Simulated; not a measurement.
**Angle-resolved view of the (100) face of hcp Mg (8-atom slab)**

How far below the vacuum do the levels of the (100) face of hcp Mg (8-atom slab) lie, and where along the normal do they sit?

Calculated with an electronic-structure code; DFT, PBE, plane-wave PAW, default files, scalar-relativistic.

## (1) Starting point

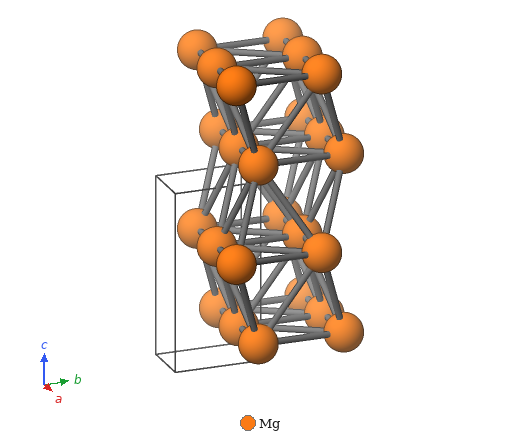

Start, viewed slightly off an axis; magnesium orange. 3×2×2 cells are drawn.

## (2) The crystal that the slab is cut from

The crystal itself, as given and without relaxation, is the reference for what the surface changes.

input.yaml reads:

```yaml
crystal:
  lattice:
    - [3.2093, 0.0, 0.0]
    - [-1.60465, 2.7793353284, 0.0]
    - [0.0, 0.0, 5.2103]
  atoms:
    - { symbol: Mg, position: [0.6666666667, 0.3333333333, 0.75] }
    - { symbol: Mg, position: [0.3333333333, 0.6666666667, 0.25] }
kpoints:
  mp_grid: { grid: [18, 18, 8] }
scf:
  occupations: { method: fermi_dirac, width: 0.05 }
  n_extra_bands: 12
hamiltonian:
  xc: pbe
  pseudopotentials: { kind: paw }
output:
  forces: true
  stress: true
  efg: { contact_densities: true }
  dos:
    projected: true
    de: 0.05
    e_range: [-30, 12]
    nscf_kmesh: { grid: [18, 18, 12] }
```

Command:

```
$ dft run input.yaml --threads 4 --pin off --max-ram 8192MiB --backend cpu --events-out ev --progress --plain --runs-dir out
```

Numbers of over 12 decimals in the logs are rounded to 6 here.

The program printed:

```text
scf.n_extra_bands = 12 over 10 filled bands (N_el = 20.0): the run solves 22 bands
Engine: dft, x86_64-unknown-linux-gnu
Pseudopotentials: kind: paw
Pseudopotential: Mg, paw, valence charge 10, recommended cutoff 420 eV (normal), Mg.paw
Functional definition: PBE
  parameter kappa = 0.804
  parameter beta = 0.066725
  exchange = pbe_x(kappa = kappa, mu = beta*pi^2/3)
  correlation = pbe_c(beta = beta)
Crystal: 2 atoms, lattice volume = 46.474 Å³
Basis set: ecut = 420 eV, 941 PW (Γ), exchange–correlation on 48×48×72 points (8 copies of the dense FFT grid, shifted against one another)
Bands: 22, of which v1, the nominal top of the filled ones, is band 10 counted from 1 (9 counted from 0)
Symmetry: 24 space group operations
Space group: P63/mmc (ITA 194), of the structure as read, at distance tolerance 3.6e-5 Å
k-points: 185 of 2592
Non-local potential: Mg, projectors of the file, l = 0: 3, l = 1: 2, l = 2: 1
PAW form: soft (Blöchl's): semilocal exchange-correlation on the pseudo side does not see the compensation charge
PAW one-centre angular grid: Mg, 110 points (default); XC on 64 Gauss nodes
Initial density: superposition of atomic densities (neutral atoms: chi_scale 0, normalization atom), corrected by the library's trained network
Initial wavefunctions: pseudopotential atomic-orbital guess
Functional: x = pbe(κ = 0.804, μ = 0.219515), c = pbe(β = 0.066725)
SCF iter   1: F=—  HF=-3847.608116 eV  |F-HF|=—  |Δ(HF+E_count)|=         —  Δρ=8.66e-4  dr2=4.21e-4  ethr=1.77e-3  ⟨swp⟩=5.4  Hψ=18693  notcnv=0  defer=587
preconditioner: auto → none  [metal: Δε(μ)=0.007 eV  Ē_g=12.553 eV  σ=0.050 eV  W_gap=0.04  n_scr=8 (ndim 8)  ℏωp=10.9 eV  f_vac=0.000  D(μ)=0.94/eV (n_scr^D=2)  sad-step TF]
SCF iter   2: F=—  HF=-3847.608081 eV  |F-HF|=—  |Δ(HF+E_count)|=   3.50e-5  Δρ=6.01e-4  dr2=2.04e-4  ethr=2.10e-6  ⟨swp⟩=2.1  Hψ=6984  notcnv=0  defer=658
SCF iter   3: F=—  HF=-3847.608098 eV  |F-HF|=—  |Δ(HF+E_count)|=   1.65e-5  Δρ=2.52e-4  dr2=1.78e-5  ethr=1.02e-6  ⟨swp⟩=2.0  Hψ=4820  notcnv=0  defer=658
SCF iter   4: F=—  HF=-3847.608109 eV  |F-HF|=—  |Δ(HF+E_count)|=   1.09e-5  Δρ=9.87e-5  dr2=2.27e-6  ethr=8.90e-8  ⟨swp⟩=2.8  Hψ=5551  notcnv=0  defer=658
iter 5 did not close the SCF: its close was put off for the readings that it lacked (scf_convergence_deferred on its scf_iter line)
SCF iter   5: F=-3847.608107 eV  HF=-3847.608107 eV  |F-HF|=1.87e-8  |Δ(HF+E_count)|=   1.65e-6  Δρ=8.64e-6  dr2=2.86e-8  ethr=1.14e-8  ⟨swp⟩=2.0  Hψ=5013  notcnv=0  defer=658
SCF iter   6: F=-3847.608107 eV  HF=-3847.608107 eV  |F-HF|=2.64e-9  |Δ(HF+E_count)|=   2.28e-8  Δρ=2.93e-6  dr2=1.96e-9  ethr=1.43e-10  ⟨swp⟩=6.3  Hψ=15756  notcnv=0
SCF 1 converged in 6 iterations: F = -3847.608107 eV  dr2 = 1.96e-9
  greatest PAW one-centre occupation: 1.000 electrons in one spin orbital (limit 2), on the Mg atom at site 1 (counted from 0), in its partial waves of l = 0
NSCF: frozen V_eff on 259 k-points
SCF converged after 6 iterations
Free energy (F): -3847.608107 eV
Harris-Foulkes:  -3847.608107 eV  (|F-HF|=2.64e-9)
Internal energy: -3847.600634 eV  (E = F + TS)
E sigma→0 (E₀):  -3847.604371 eV
Entropy (-TS):   -0.007473 eV (-3.736 meV/atom)
Fermi energy:    5.556338 eV
--- Per-component energies (eV) ---
  E_band       = -717.125376
  E_kinetic    = 149.496708
  E_local      = -3250.346411  (includes V_loc(G=0)·N_el)
  E_nonlocal   = 191.366041
  E_hartree    = 1161.103841
  E_xc         = -56.721858
  E_vxc        = -73.167457  (∫ρ·V_xc dr)
  E_paw        = -585.107126  (= ΣΔE_a)
  E_vpaw       = -56.679450  (= ΣTr[D̂ρ^β])
  E_aug_tail   = -0.000008  (compensation charges beyond the density's cutoff)
  E_ewald      = -1457.391822
  E_smearing   = -0.007473  (= −TS)
  E_closure    = -0.000000  (closes the sum)
  Σ components = -3847.608107   (vs F -3847.608107, Δ=0.00e0)
--- Forces (eV/Å), atoms counted from 1 ---
  atom   1  Mg     0.00000000    -0.00000000     0.00000000
  atom   2  Mg     0.00000000     0.00000000     0.00000000
  max |Σ_I F_I| component: 1.85e-17 eV/Å
--- Stress (GPa, compression-positive) ---
       -0.288346       0.000000       0.000000
        0.000000      -0.288346       0.000000
        0.000000       0.000000      -0.782116
  P = ⅓ Tr σ = -0.4529 GPa (-4.529 kbar)
--- PAW observables at the nuclei: V_zz in 10²¹ V/m², potentials from the cell's mean, atoms counted from 1 ---
  atom   1  Mg V_zz =    +0.088364   η = 0.0000   by run symmetry: allowed
            electrostatic potential = -1098.504152 V   contact ρ = 7800.741575 e/Å³
  atom   2  Mg V_zz =    +0.088364   η = 0.0000   by run symmetry: allowed
            electrostatic potential = -1098.504152 V   contact ρ = 7800.741575 e/Å³
--- Band table (eV; the first three rows and the last of 185) ---
  k-point 0: bands = [... 6 lower, -37.2040, -37.2040, -1.3274, 3.8946, 4.3101, 16.4100, 16.4100, 16.5079, ... 8 higher]
  k-point 1: bands = [... 6 lower, -37.2042, -37.2042, -1.2402, 2.8396, 5.5155, 16.3866, 16.4789, 16.4789, ... 8 higher]
  k-point 2: bands = [... 6 lower, -37.2047, -37.2047, -0.9792, 1.7557, 7.0503, 14.4892, 16.6781, 16.6781, ... 8 higher]
  k-point 184: bands = [... 6 lower, -37.2111, -37.2111, 5.7577, 5.7577, 6.2326, 6.2326, 7.0686, 7.0686, ... 8 higher]
```

Elapsed: 3.5 s, on 4 threads of Intel Xeon at 2.60GHz (Ice Lake), shared host; peak memory 0.49 GiB; 12 s of CPU time.

In the SCF lines HF is the Harris–Foulkes energy and dr2 the Hartree energy of the density residual, in eV; the loop may stop once dr2 is under the threshold and the program's other checks hold. Hψ counts applications of the Hamiltonian.

This step gave:

```
free energy                                    : -3847.6081 eV
energy at zero smearing                        : -3847.6044 eV
smearing term TS                               : 0.007473 eV
Fermi energy                                   : 5.556 eV
symmetry operations                            : 24
pressure                                       : -0.4529 GPa
zero of energy                                 : Fermi level
share of occupied states in no projected shell : 0.2749 of the occupied states in the window
DOS at the Fermi level                         : 0.7778 states/eV/cell
```

Recipe: projected DOS times atomic cross section and asymmetry factor (linear light, 54.7° from the polarisation), occupied states only, Fermi edge at 300 K, a Lorentzian width of 0.05 eV growing by 0.08 eV per eV of binding energy, and a resolution of 0.6 eV. Curves are cut 10 eV under the photon energy, above any shell that the free atom's threshold puts out of reach, or at the lower edge of the window: 8.3 eV at 21.2 eV, 8.3 eV at 100 eV, 8.3 eV at 1486.7 eV, 8.3 eV at 2150 eV and 8.3 eV at 5414.7 eV. Matrix elements of the solid and inelastic losses aren't modelled, nor non-dipole terms, which matter above 3 keV.

How the area divides among the shells (%):

```csv
shell,21.2 eV,100 eV,1486.7 eV,2150 eV,5414.7 eV
Mg 3s,89.3,82.7,97.4,98.2,99.2
Mg 3p*,10.7,17.3,2.6,1.8,0.8
```

At the Fermi level the DOS is 0.78 states/eV a cell.

## (3) Relaxing the atoms

System of this step: Mg. The cell holds 8 atoms: 8 Mg. Cell: a = 3.209 Å, b = 5.210 Å, c = 23.264 Å, α = 90.0°, β = 90.0°, γ = 90.0°. It derives from Mg. How the cell was made: stoichiometric; both faces alike. Regions: L1, 1 atom (1 Mg); L2, 1 atom (1 Mg); L3, 1 atom (1 Mg); mid, 2 atoms (2 Mg); rest, 3 atoms (3 Mg). Vacuum lies along c.

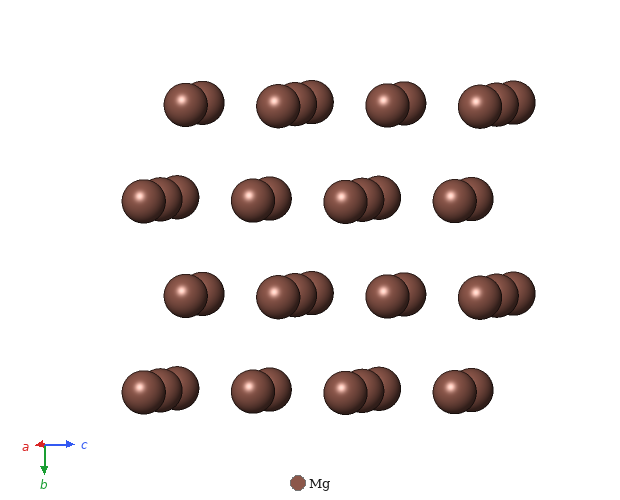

The cell of this step (magnesium brown). 2×2×1 cells are drawn. Some periodic images of atoms are drawn too.

Levels and vacuum steps follow bond lengths, so the atoms are relaxed first. 2 atoms are held to stand for the bulk.

input.yaml reads:

```yaml
crystal:
  lattice:
    - [3.2093, 0.0, 0.0]
    - [0.0, 5.2103, 0.0]
    - [0.0, 0.0, 23.2644510946]
  atoms:
    - { symbol: Mg, position: [1.0, 0.25, 0.699111749] }
    - { symbol: Mg, position: [0.5, 0.75, 0.659289399] }
    - { symbol: Mg, position: [0.5, 0.25, 0.5796447] }
    - { symbol: Mg, position: [0.0, 0.75, 0.53982235] }
    - { symbol: Mg, position: [0.0, 0.25, 0.46017765] }
    - { symbol: Mg, position: [0.5, 0.75, 0.4203553] }
    - { symbol: Mg, position: [0.5, 0.25, 0.340710601] }
    - { symbol: Mg, position: [1.0, 0.75, 0.300888251] }
kpoints:
  mp_grid: { grid: [10, 6, 1] }
scf:
  occupations: { method: fermi_dirac, width: 0.05 }
  n_extra_bands: 8
hamiltonian:
  xc: pbe
  pseudopotentials: { kind: paw }
output:
  forces: true
  write_potential: true
  volumetric_format: []
relax:
  f_tol: 0.03
  max_steps: 45
  constraints: [{ sites: [3, 4] }]
```

The program printed:

```text
[...]
Crystal: 8 atoms, lattice volume = 389.015 Å³
Basis set: ecut = 420 eV, 7639 PW (Γ), exchange–correlation on 48×72×320 points (8 copies of the dense FFT grid, shifted against one another)
Bands: 48, of which v1, the nominal top of the filled ones, is band 40 counted from 1 (39 counted from 0)
Symmetry: 8 space group operations
[...]
k-points: 24 of 60
[...]
SCF iter   1: F=—  HF=-15389.157041 eV  |F-HF|=—  |Δ(HF+E_count)|=         —  Δρ=7.30e-4  dr2=4.36e-3  ethr=1.77e-3  ⟨swp⟩=14.2  Hψ=6013  notcnv=0  defer=9
[...]
SCF iter   6: F=-15389.158208 eV  HF=-15389.158208 eV  |F-HF|=1.65e-8  |Δ(HF+E_count)|=   6.65e-8  Δρ=9.13e-7  dr2=1.95e-8  ethr=1.80e-9  ⟨swp⟩=8.6  Hψ=7150  notcnv=0
SCF 1 converged in 6 iterations: F = -15389.158208 eV  dr2 = 1.95e-8
[...]
relax step   1: F+E_penalty+E_count = -15389.15820780 eV  Δ(F+E_penalty+E_count) = +0.000e0 eV  max|allowed force component| = 1.083e-1 eV/Å  Δτ_max = 0.0000 Å  (6 SCF iters, dr2 threshold 2.25e-5 eV, accepted)
[...]
iter 1 solved again at ethr=3.79e-6 eV; its pass at ethr=3.10e-3 eV (dr2=3.03e-3 eV) is discarded
[...]
SCF iter   5: F=-15389.171899 eV  HF=-15389.171899 eV  |F-HF|=2.28e-9  |Δ(HF+E_count)|=   1.20e-7  Δρ=1.93e-6  dr2=1.61e-8  ethr=1.25e-10  ⟨swp⟩=10.1  Hψ=7868  notcnv=0
SCF 2 converged in 5 iterations: F = -15389.171899 eV  dr2 = 1.61e-8
relax step   2: F+E_penalty+E_count = -15389.17189897 eV  Δ(F+E_penalty+E_count) = -1.369e-2 eV  max|allowed force component| = 5.447e-2 eV/Å  Δτ_max = 0.0702 Å  (5 SCF iters, accepted)
SCF iter   1: F=—  HF=-15389.174975 eV  |F-HF|=—  |Δ(HF+E_count)|=         —  Δρ=3.65e-4  dr2=1.83e-3  ethr=8.91e-6  ⟨swp⟩=5.8  Hψ=3212  notcnv=0  defer=22
[...]
SCF iter   5: F=-15389.174936 eV  HF=-15389.174936 eV  |F-HF|=3.50e-9  |Δ(HF+E_count)|=   1.65e-7  Δρ=1.57e-6  dr2=1.62e-8  ethr=1.25e-10  ⟨swp⟩=10.4  Hψ=7961  notcnv=0
SCF 3 converged in 5 iterations: F = -15389.174936 eV  dr2 = 1.62e-8
relax step   3: F+E_penalty+E_count = -15389.17493561 eV  Δ(F+E_penalty+E_count) = -3.037e-3 eV  max|allowed force component| = 4.911e-3 eV/Å  Δτ_max = 0.0358 Å  (5 SCF iters, accepted)
NSCF: frozen V_eff on 24 k-points
the band table was solved once a step of the walk had ended and its energy, with any forces and stress, was formed, with the checks that follow a solve (5544 applications of the Hamiltonian). They found nothing against the state; the energy, forces and stress were not computed again (output.eigenvalues in the input reference)
WARN: The output density's exchange-correlation potential varies sharply where the density is thin. Do not read a vacuum level from v_tot or v_xc, or from such a field of the output density. On a cell that repeats whose density bears no net charge and no dipole along the vacuum's axis use v_es (v_loc + v_h of the components); under efield.dipole_correction with no amplitude use v_es + v_field, which holds any externa [...]
SCF converged after 5 iterations
Free energy (F): -15389.174936 eV
[...]
Internal energy: -15389.148697 eV  (E = F + TS)
E sigma→0 (E₀):  -15389.161816 eV
Entropy (-TS):   -0.026239 eV (-3.280 meV/atom)
Fermi energy:    0.880873 eV
[...]
--- Forces (eV/Å), atoms counted from 1 ---
  atom   1  Mg     0.00000000     0.00000000    -0.00162121
  atom   2  Mg     0.00000000     0.00000000    -0.00491128
  atom   3  Mg     0.00000000     0.00000000    -0.00440821
  atom   4  Mg     0.00000000     0.00000000     0.19801546
  atom   5  Mg     0.00000000     0.00000000    -0.19801546
  atom   6  Mg     0.00000000     0.00000000     0.00440821
  atom   7  Mg     0.00000000     0.00000000     0.00491128
  atom   8  Mg     0.00000000     0.00000000     0.00162121
  max |Σ_I F_I| component: 3.64e-17 eV/Å
--- Band table (eV; the first three rows and the last of 24) ---
  k-point 0: bands = [... 36 lower, -0.6478, -0.6250, -0.2029, 0.0333, 0.6045, 1.0546, 1.1726, 1.7678, ... 4 higher]
  k-point 1: bands = [... 36 lower, -2.0518, -1.3382, -0.4507, -0.2187, 1.2798, 1.2852, 1.4901, 2.2132, ... 4 higher]
  k-point 2: bands = [... 36 lower, -2.6397, -1.8962, -1.4148, -0.0788, 0.0691, 1.3462, 2.2860, 3.2939, ... 4 higher]
  k-point 23: bands = [... 36 lower, -0.3561, -0.3561, -0.1631, -0.1631, 0.9970, 0.9970, 0.9999, 0.9999, ... 4 higher]
--- Relaxed structure (3 steps of the walk, 3 accepted, 0 SCFs on fresh bases) ---
  F+E_penalty+E_count = -15389.17493561 eV   max|allowed force component| = 4.911e-3 eV/Å
  atoms:
    - { symbol: Mg, position: [1.0, 0.25, 0.694836] }
    - { symbol: Mg, position: [0.5, 0.75, 0.661332] }
    - { symbol: Mg, position: [0.5, 0.25, 0.577722] }
    - { symbol: Mg, position: [0.0, 0.75, 0.53982235] }
    - { symbol: Mg, position: [0.0, 0.25, 0.460178] }
    - { symbol: Mg, position: [0.5, 0.75, 0.422278] }
    - { symbol: Mg, position: [0.5, 0.25, 0.338668] }
    - { symbol: Mg, position: [1.0, 0.75, 0.305164] }
```

Run time: 12 s. Hardware: 4 threads; peak memory 0.92 GiB; 43 s of CPU time.

The steps of the relaxation:

```csv
step,energy less that of the first step (eV),largest force component (eV/Å)
1,0.0000,0.1083
2,-0.0137,0.0545
3,-0.0167,0.0049
```

Forces are held to the 8 operations that the run works with; a distortion that breaks them can't arise in this run.

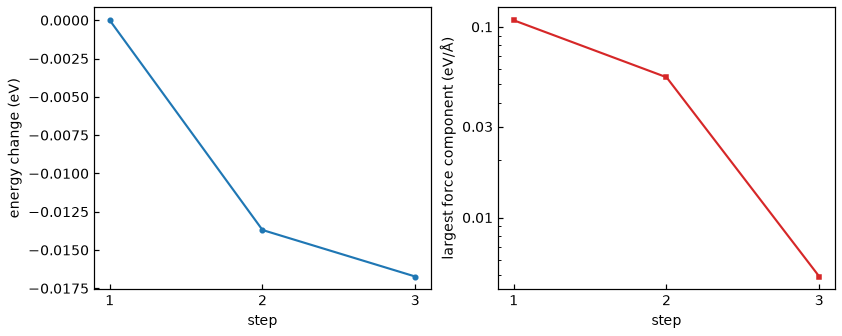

Energy and largest force along the relaxation.

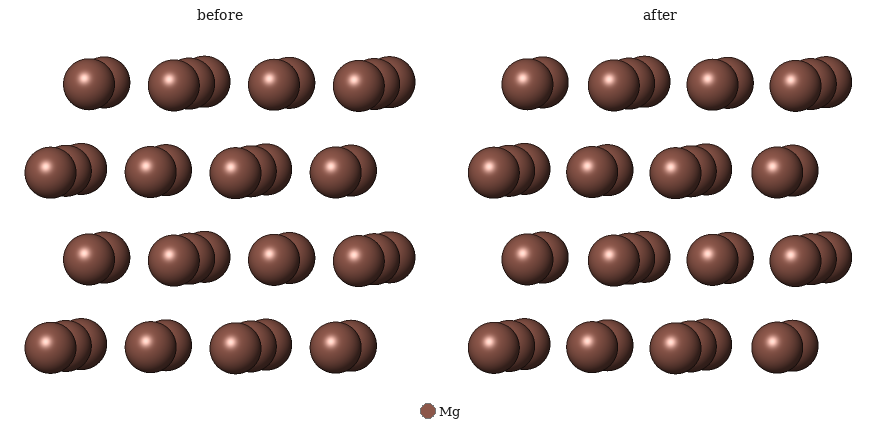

Before and after, at one scale.

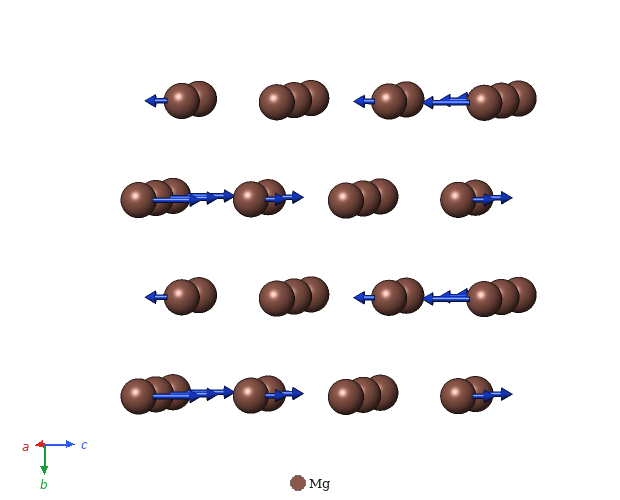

Displacements in the relaxation, exaggerated; the longest in the cell stands for 0.10 Å. 2×2×1 cells are drawn. Some periodic images of atoms are drawn too.

The atoms that moved most (Å):

```csv
atom,dx,dy,dz,length
Mg1,0.000,0.000,-0.099,0.099
Mg8,0.000,0.000,0.099,0.099
Mg2,0.000,0.000,0.048,0.048
Mg7,0.000,0.000,-0.048,0.048
Mg3,0.000,0.000,-0.045,0.045
Mg6,0.000,0.000,0.045,0.045
```

Numbers from this step:

* free energy: -15389.1749 eV
* energy at zero smearing: -15389.1618 eV
* smearing term TS: 0.02624 eV
* Fermi energy: 0.8809 eV
* symmetry operations: 8
* work function, upper face: 3.564 eV
* work function, lower face: 3.564 eV

The relaxation ends 2.1 meV an atom lower, with a largest force component of 0.0049 eV/Å on the free atoms.

(Part 1 of 3 ends here.)

[Logs are printed without paths, hosts, clocks, repeated set-up lines and the standing remarks that a program may print on its own settings, such as how far it seeks lower states.]

[Hosts, paths, dates, database ids (printed as entryN), source tags and the programs' standing remarks are cut or masked in the printed files.]

[Maps of the electrostatic potential energy from the program leave out the sawtooth potential of an applied field or a dipole correction, so their vacuum need not be flat; work functions include it.]
